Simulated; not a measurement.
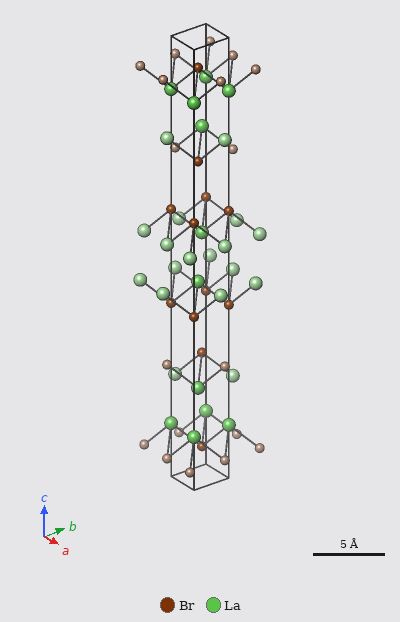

Figure 1. The structure as given in the input (ball-and-stick view of the cell 3 times as large as that of the calculation, set on its symmetry axes, seen slightly off an axis; neighbours outside the cell are drawn fainter). Near neighbours in the crystal (not all of them lie inside the picture): Br has 3 La at 3.07 Å; La has 3 Br at 3.07 Å.

**LaBr: density-of-states calculation (part 1 of 2)**

The run: density-of-states calculation of LaBr (R-3m, 4 atoms in the cell). Method and program: DFT LDA+U by linear response, scalar-relativistic, plane waves, PAW, no spin polarisation.

The structure derives from a Materials Project entry. It belongs to a series of runs on one base structure; here: U by self-consistent.

## Input file
```yaml
crystal:
  lattice:
    - [2.0548064527, 1.1863430586, 10.751203557]
    - [-2.0548064527, 1.1863430586, 10.751203557]
    - [0.0, -2.3726861172, 10.751203557]
  atoms:
    - { symbol: Br, position: [0.6065316189, 0.6065316189, 0.6065316189] }
    - { symbol: Br, position: [0.3934683811, 0.3934683811, 0.3934683811] }
    - { symbol: La, position: [0.879328428, 0.879328428, 0.879328428] }
    - { symbol: La, position: [0.120671572, 0.120671572, 0.120671572] }
basis:
  ecutwfc: 420
  ecutrho_ratio: 4
kpoints:
  mp_grid: { grid: [8, 8, 8] }
hamiltonian:
  xc: lda
  hubbard:
    sites: [{ species: La, l: f, u_eff: self-consistent }]
    lr: { qmesh: [2, 2, 2], max_cycles: 8 }
scf:
  occupations: { method: gaussian, width: 0.05 }
output:
  forces: true
  stress: true
  eigenvalues: true
  populations: true
  hubbard: { sites: [{ species: La, l: f }] }
  dos: { projected: true, de: 0.02 }
  write_density: true
  write_potential: true
  elf: true
  volumetric_format: npy
```

Launched with:
```bash
dft run input.yaml --threads 4 --pin off --max-ram 6144MiB --backend cpu --events-out ev --progress --plain --runs-dir out
```

## The program's output
```
Warning: output.stress: scf.convergence.dr2_threshold = 1e-7 eV (the SCF's general default) is looser than the 4e-10 eV advised for a printed stress (1e-10 eV for each atom of the cell: 4). What an SCF threshold leaves in a stress goes as its square root, and in the free energy as the threshold itself, and one threshold admits the most on a small cell: of the crystals measured, under no hybrid functional and no lock of the moments, on runs that ended without the residual-converged pass, on stresses that held no estimate of that error, the worst erred by over 100 MPa in a component at 1e-7 eV an atom and by under 5 at 1e-10. Set scf.convergence.dr2_threshold to 4e-10 eV or tighter. The threshold is an SCF's pass mark: one that does not reach it within its budget of iterations ends unconverged, or closes short of it on a stop that the run arms, and scf.convergence.dr2_threshold's page says what that costs each kind of run
basis.fft_grid_basis auto: the FFT boxes are laid along the combinations [[1, -1, 0], [0, 1, 0], [0, -1, 1]] of the cell's own vectors, 4.110, 11.010 and 4.110 Å long. The dense box has 30×75×30 points. Along the cell's own vectors, as sized, it would have 75×75×75, 6.25 times as many. Of the 12 symmetry operations that the crystal satisfies within crystal.symmetry.tolerance (time reversal apart; of a slab, those that keep its plane) the dense box along the cell's own vectors carries 12, and the one as laid loses 8 of those. basis.fft_grid_basis: typed keeps the cell's own vectors: state it where this run's energies or levels are differenced outside the engine with another run's, or held beside a run that keeps those vectors. Those combinations have planes normal to reciprocal vector 3, as the cell's own vectors have. Each planar average written beside output.write_density, output.write_potential has a row for each plane of the box: 30. The volumetric files lie along those combinations, not along the cell's own vectors: a cube or XSF file states them, and fields.json those of NumPy files.
Br: projections on atomic orbitals take those of the free atom [Ar 3d10] 4s2 4p5, of charge +0.00 (hamiltonian.pseudopotentials.projection_atoms); the dataset's partial waves leave at most 2.8e-6 of an orbital's norm unspanned inside its sphere
La: projections on atomic orbitals take those of the free atom [Kr 4d10] 4f0 5s2 5p6 5d1 6s2, of charge +0.00 (hamiltonian.pseudopotentials.projection_atoms); the dataset's partial waves leave at most 1.9e-5 of an orbital's norm unspanned inside its sphere
Engine: dft, x86_64-unknown-linux-gnu
Pseudopotentials: kind: paw
Pseudopotential: Br, paw, valence charge 7, recommended cutoff 420 eV (normal), Br.paw
Pseudopotential: La, paw, valence charge 11, recommended cutoff 420 eV (normal), La.paw
Functional definition: SPW92
  exchange = slater_x
  correlation = pw_c
davidson cushion auto → on  (block headroom 4 < Hubbard manifold empty extent 14; pin scf.eigensolver.cushion to override)
LR-U cycle 1: input U_eff = [0.000, 0.000] eV
Crystal: 4 atoms, lattice volume = 157.250 Å³
Basis set: ecut = 420 eV, 3023 PW (Γ), FFT grids on a1−a2, a2, −a2+a3
Bands: 22, of which v1, the nominal top of the filled ones, is band 18 counted from 1 (17 counted from 0)
Symmetry: 12 space group operations
Space group: R-3m (ITA 166), of the structure as read, at distance tolerance 5.4e-5 Å
k-points: 65 of 512
Non-local potential: Br, projectors of the file, l = 0: 2, l = 1: 2, l = 2: 2
Non-local potential: La, projectors of the file, l = 0: 3, l = 1: 2, l = 2: 2, l = 3: 3
PAW form: soft (Blöchl's): semilocal exchange-correlation on the pseudo side does not see the compensation charge
PAW frozen core: Br, regenerated for the run's functional, and the local potential with it (the file was generated under x = pbe(κ = 0.804, μ = 0.2195149727645171), c = pbe(β = 0.06672455060314922))
PAW frozen core: La, regenerated for the run's functional, and the local potential with it (the file was generated under x = pbe(κ = 0.804, μ = 0.2195149727645171), c = pbe(β = 0.06672455060314922))
PAW one-centre angular grid: Br, 110 points (default); XC on 64 Gauss nodes
PAW one-centre angular grid: La, 590 points (default); XC on 64 Gauss nodes
Initial density: superposition of atomic densities (chi_scale 0.1, normalization cell, long waves of neutral atoms under a Hubbard term (reshape's long-wave potential 1.88 eV rms, cloud 3.27 Å wide))
Initial wavefunctions: pseudopotential atomic-orbital guess
Functional: x = slater, c = lda
SCF iter   1: F=—  HF=-17559.486303 eV  |F-HF|=—  |Δ(HF+E_count)|=         —  Δρ=1.84e-1  dr2=3.42e2  ethr=1.00e-1  ⟨swp⟩=3.1  Hψ=4918  notcnv=0
preconditioner: auto → LDOS  [metal: Δε(μ)=0.001 eV  Ē_g=3.033 eV  σ=0.050 eV  W_gap=0.01  n_scr=30 (ndim 8)  ℏωp=13.2 eV  f_vac=0.101  D(μ)=27.52/eV (n_scr^D=492)  β→1.0]
SCF iter   2: F=—  HF=-17556.916880 eV  |F-HF|=—  |Δ(HF+E_count)|=    2.57e0  Δρ=2.40e-1  dr2=9.36e1  ethr=1.00e-1  ⟨swp⟩=5.6  Hψ=5165  notcnv=0
SCF iter   3: F=—  HF=-17545.671511 eV  |F-HF|=—  |Δ(HF+E_count)|=    1.12e1  Δρ=1.56e-1  dr2=4.09e1  ethr=1.00e-1  ⟨swp⟩=2.2  Hψ=3206  notcnv=0
SCF iter   4: F=—  HF=-17545.746936 eV  |F-HF|=—  |Δ(HF+E_count)|=   7.54e-2  Δρ=3.32e-2  dr2=7.85e0  ethr=1.00e-1  ⟨swp⟩=7.3  Hψ=4612  notcnv=0
SCF iter   5: F=—  HF=-17545.342023 eV  |F-HF|=—  |Δ(HF+E_count)|=   4.05e-1  Δρ=2.40e-2  dr2=5.24e0  ethr=2.18e-2  ⟨swp⟩=5.2  Hψ=3719  notcnv=0  defer=47
SCF iter   6: F=—  HF=-17544.634479 eV  |F-HF|=—  |Δ(HF+E_count)|=   7.08e-1  Δρ=1.39e-2  dr2=1.50e0  ethr=1.46e-2  ⟨swp⟩=5.0  Hψ=3661  notcnv=0  defer=49
SCF iter   7: F=—  HF=-17544.555232 eV  |F-HF|=—  |Δ(HF+E_count)|=   7.92e-2  Δρ=9.58e-3  dr2=9.64e-1  ethr=4.16e-3  ⟨swp⟩=5.6  Hψ=3760  notcnv=0  defer=50
iter 8 solved again at ethr=1.06e-4 eV; its pass at ethr=2.68e-3 eV (dr2=3.81e-2 eV) is discarded
SCF iter   8: F=—  HF=-17544.436406 eV  |F-HF|=—  |Δ(HF+E_count)|=   1.19e-1  Δρ=3.65e-3  dr2=2.50e-2  ethr=1.06e-4  ⟨swp⟩=7.5  Hψ=10390  notcnv=1  defer=156
eigensolver tolerance schedule: the retry pair's looser diagonalisation over-reported the residual by 0.52 of it (diagonalisation noise at 0.56 of the residual, at the tolerance the schedule requests for it); recorded, not acted on — ethr = c·dr2/N_el stays at c = 1.0e-1
SCF iter   9: F=—  HF=-17544.428667 eV  |F-HF|=—  |Δ(HF+E_count)|=   7.74e-3  Δρ=1.57e-3  dr2=9.31e-3  ethr=6.94e-5  ⟨swp⟩=4.3  Hψ=3835  notcnv=0  defer=204
SCF iter  10: F=—  HF=-17544.427674 eV  |F-HF|=—  |Δ(HF+E_count)|=   9.93e-4  Δρ=1.29e-3  dr2=2.72e-3  ethr=2.59e-5  ⟨swp⟩=6.7  Hψ=4470  notcnv=0  defer=122
SCF iter  11: F=—  HF=-17544.427017 eV  |F-HF|=—  |Δ(HF+E_count)|=   6.56e-4  Δρ=4.67e-4  dr2=5.33e-4  ethr=7.55e-6  ⟨swp⟩=6.7  Hψ=4764  notcnv=0  defer=59
SCF iter  12: F=—  HF=-17544.426897 eV  |F-HF|=—  |Δ(HF+E_count)|=   1.20e-4  Δρ=1.38e-4  dr2=6.38e-5  ethr=1.48e-6  ⟨swp⟩=6.3  Hψ=5060  notcnv=0  defer=15
SCF iter  13: F=—  HF=-17544.426881 eV  |F-HF|=—  |Δ(HF+E_count)|=   1.53e-5  Δρ=4.19e-5  dr2=7.75e-6  ethr=1.77e-7  ⟨swp⟩=4.2  Hψ=3672  notcnv=0  defer=11
SCF iter  14: F=—  HF=-17544.426882 eV  |F-HF|=—  |Δ(HF+E_count)|=   8.64e-7  Δρ=1.38e-5  dr2=5.87e-7  ethr=2.15e-8  ⟨swp⟩=5.8  Hψ=4803  notcnv=0  defer=2
SCF iter  15: F=—  HF=-17544.426882 eV  |F-HF|=—  |Δ(HF+E_count)|=   7.26e-8  Δρ=5.32e-6  dr2=6.93e-8  ethr=1.63e-9  ⟨swp⟩=4.3  Hψ=3917  notcnv=0  defer=1
SCF iter  16: F=—  HF=-17544.426882 eV  |F-HF|=—  |Δ(HF+E_count)|=   2.21e-9  Δρ=1.44e-6  dr2=5.07e-9  ethr=1.93e-10  ⟨swp⟩=5.8  Hψ=5080  notcnv=0
SCF iter  17: F=—  HF=-17544.426882 eV  |F-HF|=—  |Δ(HF+E_count)|=  8.48e-10  Δρ=3.65e-7  dr2=2.47e-10  ethr=1.41e-11  ⟨swp⟩=3.9  Hψ=3991  notcnv=0
SCF iter  18: F=—  HF=-17544.426882 eV  |F-HF|=—  |Δ(HF+E_count)|=  1.78e-10  Δρ=1.29e-7  dr2=5.16e-11  ethr=1.00e-12  ⟨swp⟩=5.8  Hψ=5047  notcnv=0
SCF iter  19: F=-17544.426882 eV  HF=-17544.426882 eV  |F-HF|=0.00e0  |Δ(HF+E_count)|=  3.64e-12  Δρ=3.70e-8  dr2=4.43e-12  ethr=1.00e-12  ⟨swp⟩=2.0  Hψ=2972  notcnv=0
SCF 1 converged in 19 iterations: F = -17544.426882 eV  dr2 = 4.43e-12
  greatest PAW one-centre occupation: 0.974 electrons in one spin orbital (limit 2), on the La atom at site 3 (counted from 0), in its partial waves of l = 0
NSCF: frozen V_eff on 65 k-points
NSCF: frozen V_eff on 300 k-points
DFPT response loops at q = (0, 0, -0.5) (fractional): preconditioner auto → Kerker (q_TF=auto, 2.134 Å⁻¹) (partly filled bands, converged f_vac=0.092); β = 1.00, the filter's whole step (`scf.mixing.beta` (0.50) is not read by the response loops under this deck's `scf.mixing.preconditioner`; to damp them name `kerker` or `kerker_dos`, under which they read `scf.mixing.beta`, and type it under 1.00, their step now; both keys bind the ground state too); Broyden in place of MSR1
NSCF: frozen V_eff on 300 k-points
DFPT response loops at q = (0, -0.5, -0.5) (fractional): mixed as the last ones told, above
NSCF: frozen V_eff on 65 k-points
DFPT response loops at q = (0, 0, 0) (fractional): mixed as the last ones told, above
NSCF: frozen V_eff on 130 k-points
DFPT response loops at q = (-0.5, -0.5, -0.5) (fractional): mixed as the last ones told, above
LR-U cycle 1: largest |computed − input| of the U and V asked for = 3.7887 eV
LR-U cycle 2: input U_eff = [3.789, 3.789] eV
Initial density: handed on by an earlier stage of this run
Initial wavefunctions: pseudopotential atomic-orbital guess (no wavefunctions were taken with the density)
iter 1 solved again at ethr=4.15e-4 eV; its pass at ethr=1.00e-1 eV (dr2=1.49e-1 eV) is discarded
SCF iter   1: F=—  HF=-17544.066099 eV  |F-HF|=—  |Δ(HF+E_count)|=         —  Δρ=5.61e-3  dr2=7.73e-2  ethr=4.15e-4  ⟨swp⟩=9.1  Hψ=11810  notcnv=0
preconditioner: auto → LDOS  [metal: Δε(μ)=0.001 eV  Ē_g=11.279 eV  σ=0.050 eV  W_gap=0.01  n_scr=30 (ndim 8)  ℏωp=16.7 eV  f_vac=0.092  D(μ)=12.23/eV (n_scr^D=144)  β→1.0]
SCF iter   2: F=—  HF=-17544.049753 eV  |F-HF|=—  |Δ(HF+E_count)|=   1.63e-2  Δρ=3.28e-3  dr2=3.08e-2  ethr=2.15e-4  ⟨swp⟩=3.1  Hψ=3322  notcnv=0  defer=98
SCF iter   3: F=—  HF=-17544.043055 eV  |F-HF|=—  |Δ(HF+E_count)|=   6.70e-3  Δρ=1.89e-3  dr2=9.17e-3  ethr=8.55e-5  ⟨swp⟩=4.5  Hψ=3774  notcnv=0  defer=150
SCF iter   4: F=—  HF=-17544.042111 eV  |F-HF|=—  |Δ(HF+E_count)|=   9.44e-4  Δρ=9.58e-4  dr2=1.25e-3  ethr=2.55e-5  ⟨swp⟩=5.5  Hψ=5279  notcnv=0  defer=3
SCF iter   5: F=—  HF=-17544.042026 eV  |F-HF|=—  |Δ(HF+E_count)|=   8.50e-5  Δρ=4.65e-4  dr2=4.78e-4  ethr=3.46e-6  ⟨swp⟩=3.7  Hψ=3414  notcnv=0  defer=31
SCF iter   6: F=—  HF=-17544.041969 eV  |F-HF|=—  |Δ(HF+E_count)|=   5.66e-5  Δρ=2.68e-4  dr2=2.48e-4  ethr=1.33e-6  ⟨swp⟩=3.3  Hψ=3149  notcnv=0
SCF iter   7: F=—  HF=-17544.041931 eV  |F-HF|=—  |Δ(HF+E_count)|=   3.87e-5  Δρ=1.47e-4  dr2=1.10e-4  ethr=6.88e-7  ⟨swp⟩=3.4  Hψ=3423  notcnv=0
SCF iter   8: F=—  HF=-17544.041918 eV  |F-HF|=—  |Δ(HF+E_count)|=   1.31e-5  Δρ=1.04e-4  dr2=6.16e-5  ethr=3.06e-7  ⟨swp⟩=3.3  Hψ=3133  notcnv=0
SCF iter   9: F=—  HF=-17544.041912 eV  |F-HF|=—  |Δ(HF+E_count)|=   6.03e-6  Δρ=7.70e-5  dr2=2.43e-5  ethr=1.71e-7  ⟨swp⟩=3.4  Hψ=3144  notcnv=0
SCF iter  10: F=—  HF=-17544.041910 eV  |F-HF|=—  |Δ(HF+E_count)|=   1.08e-6  Δρ=3.94e-5  dr2=2.75e-6  ethr=6.74e-8  ⟨swp⟩=4.0  Hψ=3529  notcnv=0
SCF iter  11: F=—  HF=-17544.041911 eV  |F-HF|=—  |Δ(HF+E_count)|=   2.85e-7  Δρ=2.61e-5  dr2=1.26e-6  ethr=7.65e-9  ⟨swp⟩=4.4  Hψ=4610  notcnv=0
SCF iter  12: F=—  HF=-17544.041911 eV  |F-HF|=—  |Δ(HF+E_count)|=   4.30e-8  Δρ=1.46e-5  dr2=3.79e-7  ethr=3.50e-9  ⟨swp⟩=2.5  Hψ=3003  notcnv=0
SCF iter  13: F=—  HF=-17544.041911 eV  |F-HF|=—  |Δ(HF+E_count)|=   4.23e-8  Δρ=8.36e-6  dr2=1.34e-7  ethr=1.05e-9  ⟨swp⟩=3.9  Hψ=3476  notcnv=0
SCF iter  14: F=—  HF=-17544.041911 eV  |F-HF|=—  |Δ(HF+E_count)|=   8.56e-9  Δρ=4.30e-6  dr2=2.97e-8  ethr=3.71e-10  ⟨swp⟩=3.3  Hψ=3230  notcnv=0
SCF iter  15: F=—  HF=-17544.041911 eV  |F-HF|=—  |Δ(HF+E_count)|=   6.00e-9  Δρ=2.21e-6  dr2=7.75e-9  ethr=8.24e-11  ⟨swp⟩=3.7  Hψ=3347  notcnv=0
SCF iter  16: F=—  HF=-17544.041911 eV  |F-HF|=—  |Δ(HF+E_count)|=   1.89e-9  Δρ=1.34e-6  dr2=3.28e-9  ethr=2.15e-11  ⟨swp⟩=3.9  Hψ=3477  notcnv=0
SCF iter  17: F=—  HF=-17544.041911 eV  |F-HF|=—  |Δ(HF+E_count)|=  2.29e-10  Δρ=7.31e-7  dr2=8.57e-10  ethr=9.10e-12  ⟨swp⟩=3.4  Hψ=3180  notcnv=0
SCF iter  18: F=—  HF=-17544.041911 eV  |F-HF|=—  |Δ(HF+E_count)|=  1.35e-10  Δρ=4.07e-7  dr2=2.30e-10  ethr=2.38e-12  ⟨swp⟩=4.3  Hψ=3656  notcnv=0
SCF iter  19: F=—  HF=-17544.041911 eV  |F-HF|=—  |Δ(HF+E_count)|=  6.18e-11  Δρ=2.20e-7  dr2=6.55e-11  ethr=1.00e-12  ⟨swp⟩=2.9  Hψ=3047  notcnv=0
SCF iter  20: F=—  HF=-17544.041911 eV  |F-HF|=—  |Δ(HF+E_count)|=  2.55e-11  Δρ=1.21e-7  dr2=1.90e-11  ethr=1.00e-12  ⟨swp⟩=2.0  Hψ=2964  notcnv=0
SCF iter  21: F=-17544.041911 eV  HF=-17544.041911 eV  |F-HF|=7.28e-12  |Δ(HF+E_count)|=    0.00e0  Δρ=5.68e-8  dr2=3.54e-12  ethr=1.00e-12  ⟨swp⟩=2.0  Hψ=2964  notcnv=0
SCF 2 converged in 21 iterations: F = -17544.041911 eV  dr2 = 3.54e-12
[... from here on the iterations of each SCF are left out, up to the last one ...]
NSCF: frozen V_eff on 65 k-points
NSCF: frozen V_eff on 300 k-points
DFPT response loops at q = (0, 0, -0.5) (fractional): mixed as the last ones told, above
NSCF: frozen V_eff on 300 k-points
DFPT response loops at q = (0, -0.5, -0.5) (fractional): mixed as the last ones told, above
NSCF: frozen V_eff on 65 k-points
DFPT response loops at q = (0, 0, 0) (fractional): mixed as the last ones told, above
NSCF: frozen V_eff on 130 k-points
DFPT response loops at q = (-0.5, -0.5, -0.5) (fractional): mixed as the last ones told, above
LR-U cycle 2: largest |computed − input| of the U and V asked for = 1.2186 eV
LR-U cycle 3: input U_eff = [2.570, 2.570] eV
preconditioner: auto → LDOS  [metal: Δε(μ)=0.002 eV  Ē_g=4.335 eV  σ=0.050 eV  W_gap=0.03  n_scr=30 (ndim 8)  ℏωp=11.8 eV  f_vac=0.092  D(μ)=12.56/eV (n_scr^D=156)  β→1.0]
SCF 3 converged in 18 iterations: F = -17544.130840 eV  dr2 = 5.93e-12
NSCF: frozen V_eff on 65 k-points
NSCF: frozen V_eff on 300 k-points
DFPT response loops at q = (0, 0, -0.5) (fractional): mixed as the last ones told, above
NSCF: frozen V_eff on 300 k-points
DFPT response loops at q = (0, -0.5, -0.5) (fractional): mixed as the last ones told, above
NSCF: frozen V_eff on 65 k-points
DFPT response loops at q = (0, 0, 0) (fractional): mixed as the last ones told, above
NSCF: frozen V_eff on 130 k-points
DFPT response loops at q = (-0.5, -0.5, -0.5) (fractional): mixed as the last ones told, above
```

The run behind this (4 atoms in its input) needed 4 min of wall time on 4 threads of AMD EPYC 9R45 (Zen 5), with a peak memory of 1.8 GiB. The host was shared, so the time is rough. The program was a development build.
